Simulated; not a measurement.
# The gap of CsGeBr3 (R3m): a ladder of methods and an error budget, part 2 of 3

Aim: a best estimate of the quasiparticle gap of CsGeBr3 (R3m), with each correction and its cost laid out.

Density functionals, hybrids, G0W0, plane waves, PAW. Known limits of the many-body steps: not at the basis limit; no spin-orbit coupling.

So far. Step 6 (HSE06): The gap stands +0.61 eV against PBE. Step 7 (PBE0): The gap stands +1.25 eV against PBE.

In doubt: the program warns that the response may not be converged on this k-mesh (step 9), which bears on dielectric and field responses; masses and optical values from hybrid runs of this build are listed as unsure (step 12), which bears on the screening that GW takes from such a start.

## (8) DDH-PBE0

Here the share of exact exchange is set once to one over ε∞ of the semilocal ground state, the screening that GW applies at long range.

This step: DFT, dielectric-dependent PBE0 (fraction 1/eps_inf of PBE), plane waves, PAW.

The input, input.yaml:

```yaml
crystal:
  lattice:
    - [3.9692828316, 2.2916665113, 3.3349688208]
    - [-3.9692828316, 2.2916665113, 3.3349688208]
    - [0.0, -4.5833330226, 3.3349688208]
  atoms:
    - { symbol: Cs, position: [0.00130404, 0.00130404, 0.00130404] }
    - { symbol: Ge, position: [0.47708291, 0.47708291, 0.47708291] }
    - { symbol: Br, position: [0.02866813, 0.50547246, 0.50547246] }
    - { symbol: Br, position: [0.50547246, 0.50547246, 0.02866813] }
    - { symbol: Br, position: [0.50547246, 0.02866813, 0.50547246] }
  host: atoms
kpoints:
  mp_grid: { grid: [4, 4, 4] }
  band_path:
    path:
      - [0.0, 0.0, 0.0]
      - [0.5, 0.5, 0.5]
      - [0.5185381913, 0.4814618087, 0.5]
      - [0.5, -0.4814618087, 0.4814618087]
      - [0.5, 0.0, 0.0]
      - [0.4907309044, -0.4907309044, 0.0]
      - [0.5092690956, 0.0, 0.4907309044]
      - [0.5, 0.0, 0.5]
    npoints: 1
hamiltonian:
  xc:
    exchange: pbe
    correlation: pbe
    exx: { coeff: inverse_dielectric }
scf:
  occupations: { method: fixed }
  n_extra_bands: 5
output:
  forces: true
  stress: true
  eigenvalues: true
  write_density: true
  write_potential: true
  elf: true
  volumetric_format: npy
```

Run with:

```bash
> dft run input.yaml --threads 3 --pin off --max-ram 64512MiB --backend cuda --events-out ev --progress --plain --runs-dir out --devices 1 --max-vram 24GiB  # rebuilt from the run's record
```

Numbers of over 12 decimals in the logs are rounded to 6 here.

The program printed:

```text
[...]
the fraction of exact exchange is that of a crystal of Cs1Ge1Br3
GPUs: using 1 of 1 available (devices: 1).
[...]
a weight of exact exchange comes from the crystal, and the text's number only plans the run
Solving k-mesh 2×2×2 for the fraction of exact exchange
[...]
P = ⅓ Tr σ = 0.5022 GPa (5.022 kbar)
--- Band table (eV; the first three rows and the last of 13) ---
  k-point 0: bands = [... 18 lower, 0.6254, 0.7971, 0.7971, 0.8649, 7.6066, 8.4740, 8.4740, 8.7689, ... 1 higher]
  k-point 1: bands = [... 18 lower, 0.5667, 0.5942, 0.7180, 1.0513, 8.2267, 8.3336, 8.9237, 8.9783, ... 1 higher]
  k-point 2: bands = [... 18 lower, 0.4994, 0.5119, 0.6445, 1.6608, 6.7103, 9.1568, 9.3589, 9.6423, ... 1 higher]
  k-point 12: bands = [... 18 lower, 1.1560, 1.1560, 1.1685, 3.4642, 5.6878, 5.8903, 5.8903, 9.1522, ... 1 higher]
[key lines of the parts left out:]
Free energy (F): -18329.252868 eV
Fermi energy:    3.464229 eV
```

The job ended after 57 s (1 × NVIDIA H100 80GB HBM3 (shared by 3 runs) with 3 threads of AMD EPYC 7R13 (Zen 3), shared host; peak memory 3.5 GiB).

Numbers from this step:

- gap: 2.224 eV
- valence top at: T
- conduction bottom at: T
- least direct gap: 2.224 eV
- exact-exchange fraction: 0.2045

The gap stands +1.01 eV against PBE; the share of exchange is 0.205, one over an ε∞ of 4.9.

## (9) Dielectric tensor

The response to a uniform field gives ε∞, a yardstick for the screening that GW builds on its mesh.

This step: dielectric response by perturbation theory, PBE, plane waves, PAW.

The input, input.yaml:

```yaml
crystal:
  lattice:
    - [3.9692828316, 2.2916665113, 3.3349688208]
    - [-3.9692828316, 2.2916665113, 3.3349688208]
    - [0.0, -4.5833330226, 3.3349688208]
  atoms:
    - { symbol: Cs, position: [0.00130404, 0.00130404, 0.00130404] }
    - { symbol: Ge, position: [0.47708291, 0.47708291, 0.47708291] }
    - { symbol: Br, position: [0.02866813, 0.50547246, 0.50547246] }
    - { symbol: Br, position: [0.50547246, 0.50547246, 0.02866813] }
    - { symbol: Br, position: [0.50547246, 0.02866813, 0.50547246] }
kpoints:
  mp_grid: { grid: [4, 4, 4] }
hamiltonian:
  xc: pbe
scf:
  occupations: { method: fixed }
dielectric: {}
```

The program printed:

```text
GPUs: using 1 of 1 available (devices: 1).
[...]
GPU FFT provider: cuFFT
GPU libraries: cuBLAS 13.8.2, cuFFT 12.4.0, cuSOLVER 12.3.4
Crystal: 5 atoms, lattice volume = 182.015 Å³
Basis set: ecut = 420 eV, 3569 PW (Γ), exchange–correlation on 80×80×80 points (8 copies of the dense FFT grid, shifted against one another)
Bands: 27, of which v1, the nominal top of the filled ones, is band 22 counted from 1 (21 counted from 0)
Symmetry: 6 space group operations
k-points: 24 of 64 (irreducible under 2 space group operations, time reversal used)
[...]
GPU buffer pool allocated for 64000 grid points (all kernels)
[...]
SCF iter   1: F=—  HF=-18320.940966 eV  |F-HF|=—  |Δ(HF+E_count)|=         —  Δρ=1.08e-3  dr2=2.93e-3  ethr=1.77e-3  ⟨swp⟩=5.9  Hψ=2686  notcnv=0  defer=64
[...]
SCF iter   8: F=-18320.941218 eV  HF=-18320.941218 eV  |F-HF|=1.89e-10  |Δ(HF+E_count)|=   2.70e-9  Δρ=1.80e-7  dr2=8.54e-11  ethr=1.00e-12  ⟨swp⟩=10.5  Hψ=3436  notcnv=0
SCF 1 converged in 8 iterations: F = -18320.941218 eV  dr2 = 8.54e-11
[...]
the response reads at least the filled bands of the reference SCF and the lowest empty band at each k-point, and that SCF's band table does not vouch for those bands. The notice of the band table in this run's record says why
[...]
SCF converged after 8 iterations
Free energy (F): -18320.941218 eV
[...]
Internal energy: -18320.941218 eV  (E = F + TS)
E sigma→0 (E₀):  -18320.941218 eV
Fermi energy:    4.020961 eV
[...]
--- Band table (eV; the first three rows and the last of 24) ---
  k-point 0: bands = [... 18 lower, 1.6646, 1.7952, 1.7952, 1.8502, 7.0820, 7.9393, 7.9393, 8.1683, ... 1 higher]
  k-point 1: bands = [... 18 lower, 1.6044, 1.6057, 1.7252, 1.9649, 7.6248, 7.7560, 8.3705, 8.4191, ... 1 higher]
  k-point 2: bands = [... 18 lower, 1.5365, 1.5388, 1.6598, 2.4388, 6.1924, 8.5540, 8.6794, 8.9904, ... 1 higher]
  k-point 23: bands = [... 18 lower, 2.1484, 2.1484, 2.1643, 4.0210, 5.2329, 5.4342, 5.4342, 8.5895, ... 1 higher]
--- Dielectric response (ions clamped): 3 representative field directions + reference, inside a basis on a mesh of 512 k-points (Σ response iterations 18) ---
  ε∞ (high-frequency dielectric tensor):
        4.928287     0.000000     0.000000
        0.000000     4.928287    -0.000000
        0.000000    -0.000000     4.805851
  Born effective charges Z* (e; rows j = field, columns β = displacement):
    site 0:
         1.36255    0.00000    0.00000
         0.00000    1.36255   -0.00000
         0.00000    0.00000    1.32933
    site 1:
         3.57752    0.00000    0.00000
         0.00000    3.57752   -0.00000
[...]
site 2:
[...]
site 3:
[...]
-0.00000    1.22719   -1.41711
    site 4:
        -2.14423    0.86176    1.13849
         0.86176   -1.14915   -0.65731
         1.06278   -0.61359   -1.41711
  Z* charge neutrality: 7.053e-3 e pre-enforcement
  solved inside a basis spanned on kpoints, on 8×8×8 k-points transformed towards the longest dipole, which do not settle them: ε∞ is read to err by 2.6e-2, Z* by 4.6e-2 e (field_mesh: kpoints solves on kpoints); Z* is corrected for what the basis lacks
```

Run time: 24 s. Hardware: 1 × NVIDIA H100 80GB HBM3 (shared by 3 runs) with 3 threads; peak memory 2.3 GiB.

This step gave:

```yaml
stated_error_of_eps_infinity: 0.026
```

One over ε∞ averages 0.20, somewhat under the quarter of exact exchange in PBE0.

High-frequency dielectric tensor:

```
4.93 0.00 0.00
0.00 4.93 0.00
0.00 0.00 4.81
```

## (10) G0W0, 4×4×4 mesh, 352 empty bands, screening to 90 eV

Now the one-shot GW correction: screening in the RPA, then the self-energy of the levels asked for.

This step: G0W0 on PBE, plane waves, PAW.

Edit input.yaml of step 9 so:

```diff
@@ -17,2 +17,7 @@
   occupations: { method: fixed }
-dielectric: {}
+gw:
+  n_empty_bands: 352
+  ecut_chi: 90.0
+  qp_bands: [v2, c2]
+  qp_kpoints: band_edges
+  screening: { model: contour_deformation }
```

The program printed:

```text
GPUs: using 1 of 1 available (devices: 1).
[...]
GPU FFT provider: cuFFT
GPU libraries: cuBLAS 13.8.2, cuFFT 12.4.0, cuSOLVER 12.3.4
Crystal: 5 atoms, lattice volume = 182.015 Å³
Basis set: ecut = 420 eV, 3569 PW (Γ)
Bands: 27, of which v1, the nominal top of the filled ones, is band 22 counted from 1 (21 counted from 0)
Symmetry: 6 space group operations
[...]
k-points: 13 of 64 (time reversal used)
[...]
6    24      5.9021    -8.6910    -3.4867   -12.6258  0.7627     6.3559     6.3501  root
[...]
12    21      2.1643   -19.7570     2.7887   -15.9931  0.7385     1.1431     1.1890  root
    12    22      4.0210   -17.9240     0.8672   -16.5773  0.7584     3.5358     3.5416  root
    12    23      5.2329    -8.4956    -3.3316   -12.2568  0.7717     5.6674     5.6625  root
    12    24      5.4342    -8.1714    -3.3664   -11.9441  0.7698     5.8450     5.8406  root
[key lines of the parts left out:]
SCF converged after 6 iterations
Free energy (F): -18320.941530 eV
Fermi energy:    4.020976 eV
```

It took 11 s on 1 × NVIDIA H100 80GB HBM3 (shared by 3 runs) with 3 threads; peak memory 1.8 GiB.

This step gave:

| Item | Value |
| --- | --- |
| bands summed | 374 |
| RPA ε∞ on this mesh (eigenvalues) | 5.774, 5.774, 6.064 |
| plane waves in the screening matrix | 353 |
| G0W0 gap on the mesh | 2.121 eV |
| k of the valence top | -0.5, -0.5, -0.5 |
| k of the conduction bottom | -0.5, -0.5, -0.5 |
| starting gap on the mesh | 1.212 eV |
| least direct G0W0 gap on the computed points | 2.121 eV |

The gap on the mesh goes from 1.21 eV to 2.12 eV, a correction of +0.91 eV. Between the two edge states, bare exchange in place of the xc potential would open the gap by 5.11 eV, and correlation takes back 4.20 eV.

## (11) G0W0, 4×4×4 mesh, 998 empty bands, screening to 180 eV

Another rung: the empty bands reach about as high as the screening cutoff, so the two stay in balance.

Edit input.yaml of step 10 so:

```diff
@@ -18,4 +18,4 @@
 gw:
-  n_empty_bands: 352
-  ecut_chi: 90.0
+  n_empty_bands: 998
+  ecut_chi: 180.0
   qp_bands: [v2, c2]
```

The program printed:

```text
GPUs: using 1 of 1 available (devices: 1).
[...]
GPU FFT provider: cuFFT
GPU libraries: cuBLAS 13.8.2, cuFFT 12.4.0, cuSOLVER 12.3.4
Crystal: 5 atoms, lattice volume = 182.015 Å³
Basis set: ecut = 420 eV, 3569 PW (Γ)
Bands: 27, of which v1, the nominal top of the filled ones, is band 22 counted from 1 (21 counted from 0)
Symmetry: 6 space group operations
[...]
k-points: 13 of 64 (time reversal used)
[...]
GPU buffer pool allocated for 64000 grid points (all kernels)
[...]
SCF iter   1: F=—  HF=-18320.941313 eV  |F-HF|=—  |Δ(HF+E_count)|=         —  Δρ=1.08e-3  dr2=2.93e-3  ethr=1.77e-3  ⟨swp⟩=5.8  Hψ=1457  notcnv=0  defer=34
[...]
SCF iter   6: F=-18320.941530 eV  HF=-18320.941530 eV  |F-HF|=2.96e-8  |Δ(HF+E_count)|=   3.19e-7  Δρ=3.60e-6  dr2=2.65e-8  ethr=2.27e-10  ⟨swp⟩=11.4  Hψ=1633  notcnv=0
SCF 1 converged in 6 iterations: F = -18320.941530 eV  dr2 = 2.65e-8
[...]
G₀W₀ screening: q 1/13
[... further progress lines ...]
[...]
SCF converged after 6 iterations
Free energy (F): -18320.941530 eV
[...]
Internal energy: -18320.941530 eV  (E = F + TS)
E sigma→0 (E₀):  -18320.941530 eV
Fermi energy:    4.020976 eV
[...]
--- Band table (eV; the first three rows and the last of 13) ---
  k-point 0: bands = [... 18 lower, 1.6646, 1.7952, 1.7952, 1.8502, 7.0819, 7.9392, 7.9392, 8.1683, ... 1 higher]
  k-point 1: bands = [... 18 lower, 1.6043, 1.6057, 1.7252, 1.9649, 7.6248, 7.7559, 8.3704, 8.4190, ... 1 higher]
  k-point 2: bands = [... 18 lower, 1.5365, 1.5388, 1.6598, 2.4388, 6.1924, 8.5539, 8.6794, 8.9903, ... 1 higher]
  k-point 12: bands = [... 18 lower, 2.1484, 2.1484, 2.1643, 4.0210, 5.2329, 5.4342, 5.4342, 8.5895, ... 1 higher]
[...]
`?` marks the rows in doubt; gw_qp.tsv's column doubts and the gw_qp event give each row's grounds
[...]
0    21      1.7952   -19.4744     2.5548   -15.7470  0.7335     0.5086     0.6226  root ?
     0    22      1.8502   -19.2747     2.5070   -15.6193  0.7304     0.6033     0.7018  root
     0    23      7.0819    -4.1310    -3.4648    -7.7854  0.8114     7.2723     7.2715  root
     0    24      7.9392    -3.6413    -3.4424    -7.3663  0.8102     8.2238     8.2217  root
     6    21      2.1440   -19.6976     2.5109   -15.9381  0.7362     0.8322     0.8954  root ?
     6    22      3.2522   -18.0832     0.9819   -16.2295  0.7506     2.3523     2.3804  root
     6    23      5.7290    -8.8016    -3.6452   -12.7109  0.7647     5.9948     5.9930  root
     6    24      5.9021    -8.6910    -3.6731   -12.6258  0.7621     6.1656     6.1638  root
    10    21      2.1520   -19.7215     2.5092   -15.9634  0.7362     0.8403     0.9031  root ?
    10    22      3.4368   -17.6966     0.7886   -16.0720  0.7528     2.5767     2.6009  root
    10    23      5.5208    -8.7183    -3.5735   -12.5446  0.7675     5.7752     5.7736  root
    10    24      5.6766    -8.5176    -3.5924   -12.3576  0.7656     5.9257     5.9241  root
    12    21      2.1643   -19.7570     2.5088   -15.9931  0.7364     0.8492     0.9091  root ?
    12    22      4.0210   -17.9240     0.5364   -16.5773  0.7568     3.1901     3.2108  root
    12    23      5.2329    -8.4956    -3.5148   -12.2568  0.7712     5.4808     5.4794  root
    12    24      5.4342    -8.1714    -3.5338   -11.9441  0.7694     5.6746     5.6732  root
```

Wall time 59 s (1 × NVIDIA H100 80GB HBM3 (shared by 3 runs) with 3 threads); peak memory 4.2 GiB.

This step gave:

```
bands summed                                 : 1020
RPA ε∞ on this mesh (eigenvalues)            : 5.769, 5.769, 6.058
plane waves in the screening matrix          : 1009
q-points in the mesh                         : 64
G0W0 gap on the mesh                         : 2.269 eV
k of the valence top                         : -0.5, -0.5, -0.5
k of the conduction bottom                   : -0.5, -0.5, -0.5
starting gap on the mesh                     : 1.212 eV
Z at the valence top                         : 0.7568
Z at the conduction bottom                   : 0.7712
least direct G0W0 gap on the computed points : 2.269 eV
```

Against the run with 4×4×4 mesh, 352 empty bands, screening to 90 eV, the gap moves by +0.15 eV.

Limits: finite bands, cutoff and mesh; no spin-orbit coupling. v1 is the top filled band, c1 the lowest empty one. The levels before and after the correction (eV, zero at the valence-band top of each column):

```csv
,conduction bottom,valence top
Kohn-Sham,1.21,0.00
G0W0,2.27,0.00
```

```csv
,level,occupation,energy (eV)
Kohn-Sham,(-0.5 -0.5 -0.5) v2,2,-1.857
Kohn-Sham,(-0.5 -0.5 -0.5) v1,2,0.000
Kohn-Sham,(-0.5 -0.5 -0.5) c1,0,1.212
Kohn-Sham,(-0.5 -0.5 -0.5) c2,0,1.413
G0W0,(-0.5 -0.5 -0.5) v2,2,-2.302
G0W0,(-0.5 -0.5 -0.5) v1,2,0.000
G0W0,(-0.5 -0.5 -0.5) c1,0,2.269
G0W0,(-0.5 -0.5 -0.5) c2,0,2.462
```

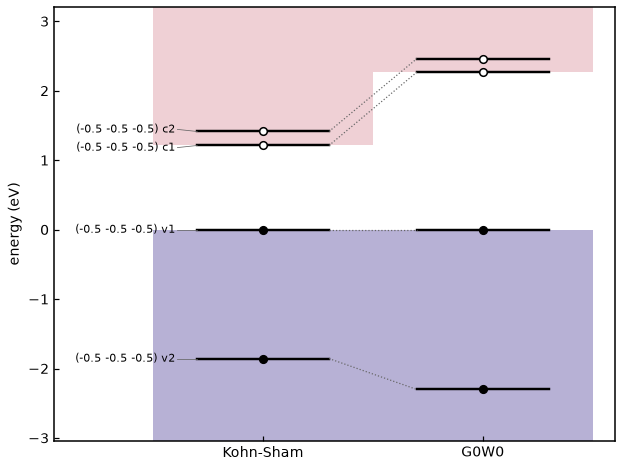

Levels before and after the correction. Shaded: valence and conduction bands. Filled marks are occupied levels, open marks empty ones.

The parts of the quasiparticle energy at the two band edges (eV; QP = start + Σx + Σc − Vxc):

```csv
run,edge,start,Σx,Σc,Vxc,Z,QP
374 bands,valence top,4.02,-17.92,0.87,-16.58,0.76,3.54
374 bands,conduction bottom,5.23,-8.50,-3.33,-12.26,0.77,5.66
1020 bands,valence top,4.02,-17.92,0.54,-16.58,0.76,3.21
1020 bands,conduction bottom,5.23,-8.50,-3.51,-12.26,0.77,5.48
```

## (12) G0W0@HSE06, 4×4×4 mesh, 998 empty bands, screening to 180 eV

One-shot GW remembers its start. Another functional's orbitals and levels show by how much.

This step: G0W0 on HSE06, plane waves, PAW.

Edit input.yaml of step 11 so:

```diff
@@ -14,3 +14,3 @@
 hamiltonian:
-  xc: pbe
+  xc: hse06
 scf:
```

The program printed:

```text
GPUs: using 1 of 1 available (devices: 1).
[...]
GPU FFT provider: cuFFT
GPU libraries: cuBLAS 13.8.2, cuFFT 12.4.0, cuSOLVER 12.3.4
Crystal: 5 atoms, lattice volume = 182.015 Å³
Basis set: ecut = 420 eV, 3569 PW (Γ)
Bands: 27, of which v1, the nominal top of the filled ones, is band 22 counted from 1 (21 counted from 0)
Symmetry: 6 space group operations
[...]
k-points: 13 of 64 (time reversal used)
[...]
3    23      7.8310    -8.8137    -3.9168   -12.9118  0.7809     8.0130     8.0122  root
     3    24      7.9099    -8.9820    -3.9937   -13.1532  0.7721     8.0883     8.0875  root
[...]
12    21      1.3243   -19.7633     2.1082   -16.8395  0.7735     0.4938     0.5088  root
    12    22      3.6594   -17.8441     0.4306   -16.7508  0.7912     2.9900     2.9967  root
    12    23      5.4783    -8.2822    -3.4010   -11.8715  0.8037     5.6670     5.6665  root
    12    24      5.6745    -7.8701    -3.4085   -11.4586  0.8018     5.8550     5.8545  root
[key lines of the parts left out:]
Free energy (F): -18332.392684 eV
Fermi energy:    3.659398 eV
```

The job ended after 2.4 min (1 × NVIDIA H100 80GB HBM3 (shared by 3 runs) with 3 threads; peak memory 4.6 GiB; 3.2 min of CPU time).

This step gave:

```
bands summed                                 : 1020
RPA ε∞ on this mesh (eigenvalues)            : 4.310, 4.310, 4.324
plane waves in the screening matrix          : 1009
G0W0 gap on the mesh                         : 2.670 eV
k of the valence top                         : -0.5, -0.5, -0.5
k of the conduction bottom                   : -0.5, -0.5, -0.5
starting gap on the mesh                     : 1.819 eV
least direct G0W0 gap on the computed points : 2.670 eV
```

Against the run with 4×4×4 mesh, 998 empty bands, screening to 180 eV on PBE, the gap moves by +0.40 eV, while the start moved by +0.61 eV.

[end of part 2 of 3]

[Paths, hosts, dates, memory and timing lines, banners, echoed tables and standing remarks are left out of the program output.]

[Logs are printed without paths, hosts, clocks, repeated set-up lines and the standing remarks that a program may print on its own settings, such as how far it seeks lower states.]

[Runs of the session that timed out or met a known fault of the program may be left out.]

[Cells called generated may have been cut or substituted from an entry of the Crystallography Open Database or the Materials Project.]

[Hosts, paths, dates, database ids (printed as entryN), source tags and the programs' standing remarks are cut or masked in the printed files.]
